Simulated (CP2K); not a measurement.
**Ge: density, localisation and related maps**

Input file:

```
&GLOBAL
  PROJECT ge_scf
  RUN_TYPE ENERGY_FORCE
  PRINT_LEVEL LOW
&END GLOBAL
&FORCE_EVAL
  METHOD QS
  STRESS_TENSOR ANALYTICAL
  &DFT
    BASIS_SET_FILE_NAME BASIS_MOLOPT_UZH
    POTENTIAL_FILE_NAME POTENTIAL_UZH
    &MGRID
      CUTOFF 450
      REL_CUTOFF 60
      NGRIDS 4
    &END MGRID
    &QS
      METHOD GPW
      EPS_DEFAULT 1.0E-10
    &END QS
    &KPOINTS
      SCHEME MONKHORST-PACK 8 8 4
      GAMMA_CENTERED T
      SYMMETRY T
      SYMMETRY_BACKEND SPGLIB
    &END KPOINTS
    &SCF
      SCF_GUESS ATOMIC
      EPS_SCF 1.0E-6
      MAX_SCF 100
      ADDED_MOS 14
      CHOLESKY OFF
      EPS_EIGVAL 1.0E-7
      &DIAGONALIZATION ON
        ALGORITHM STANDARD
      &END DIAGONALIZATION
      &MIXING ON
        METHOD BROYDEN_MIXING
        ALPHA 0.4
        BETA 1.5
        NBUFFER 8
      &END MIXING
      &SMEAR ON
        METHOD GAUSSIAN
        SIGMA [eV] 0.1
      &END SMEAR
    &END SCF
    &XC
      &XC_FUNCTIONAL
        &GGA_X_PBE
        &END GGA_X_PBE
        &GGA_C_PBE
        &END GGA_C_PBE
      &END XC_FUNCTIONAL
    &END XC
    &PRINT
      &KPOINTS ON
      &END KPOINTS
      &MULLIKEN ON
      &END MULLIKEN
      &MO ON
        ENERGIES T
        OCCUPATION_NUMBERS T
        &EACH
          QS_SCF 0
        &END EACH
        ADD_LAST NUMERIC
      &END MO
      &E_DENSITY_CUBE ON
        STRIDE 1
      &END E_DENSITY_CUBE
      &V_HARTREE_CUBE ON
        STRIDE 1
      &END V_HARTREE_CUBE
      &ELF_CUBE ON
        STRIDE 1
      &END ELF_CUBE
    &END PRINT
  &END DFT
  &SUBSYS
    &CELL
      ABC 3.9975858400 3.9975858400 6.5993779500
      ALPHA_BETA_GAMMA 90.0000000000 90.0000000000 120.0000000004
      PERIODIC XYZ
    &END CELL
    &COORD
      SCALED
      Ge  0.3333333333 0.6666666667 0.9370987500
      Ge  0.6666666667 0.3333333333 0.4370987500
      Ge  0.6666666667 0.3333333333 0.0629012500
      Ge  0.3333333333 0.6666666667 0.5629012500
    &END COORD
    &KIND Ge
      BASIS_SET TZVP-MOLOPT-PBE-GTH-q4
      POTENTIAL GTH-PBE-q4
    &END KIND
    &PRINT
      &ATOMIC_COORDINATES ON
      &END ATOMIC_COORDINATES
      &CELL ON
      &END CELL
      &SYMMETRY ON
      &END SYMMETRY
    &END PRINT
  &END SUBSYS
  &PRINT
    &FORCES ON
    &END FORCES
    &STRESS_TENSOR ON
    &END STRESS_TENSOR
  &END PRINT
&END FORCE_EVAL
```

Command:

```sh
OMP_NUM_THREADS=1 cp2k.psmp -i ge_scf.inp -o ge_scf.out
```

Below, planes, directions and counts refer to the conventional cell (a = 4.00 Å, b = 4.00 Å, c = 6.60 Å, α = 90.00°, β = 90.00°, γ = 120.00°).

Space group P6₃/mmc; a structure from a database of computed crystals, not necessarily the ambient phase; computed pressure about 3 GPa in this cell.

Method: Kohn-Sham DFT of a periodic cell, PBE, GTH-PBE with UZH-TZVP basis (CP2K).

In a pseudopotential calculation such maps are meaningful between the atoms, not at the nuclei.

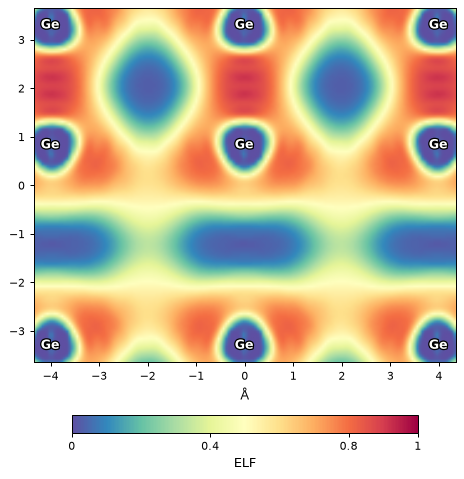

Figure 1. ELF on the (010) plane of the conventional cell.

Question: Describe what can be read from this map.

Answer: Atoms in the plane: Ge. Ge–Ge (2.47 Å): the ELF peaks at about 0.90 between the atoms (localised, covalent bonding).

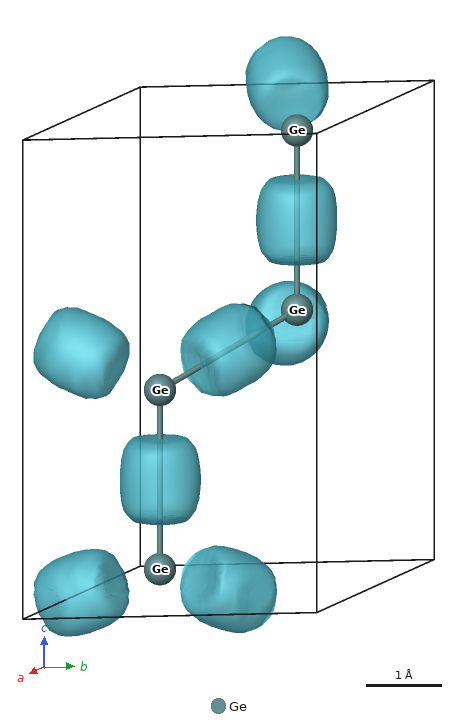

Figure 2. Isosurface of the electron localisation function at 0.8 (cyan), seen slightly off an axis. Only the valence region is drawn (cores and ρ < 0.01 e/Å³ removed). Sticks mark near contacts.

Question: Identify the bonds, lone pairs and shells in this picture.

Answer: The ELF exceeds this value in eight regions between bonded Ge–Ge atoms (shared pairs), counted in one cell of 4 atoms. Regions shared between cells count once.


Ge–Ge (2.45 Å): the ELF peaks at about 0.90 between the atoms: localised, covalent bonding.

Cost: the PBE single point behind this (4 atoms in its input) took 21 s of wall time on one thread of Arm Neoverse V1. The host was shared with other jobs, which can slow a run.
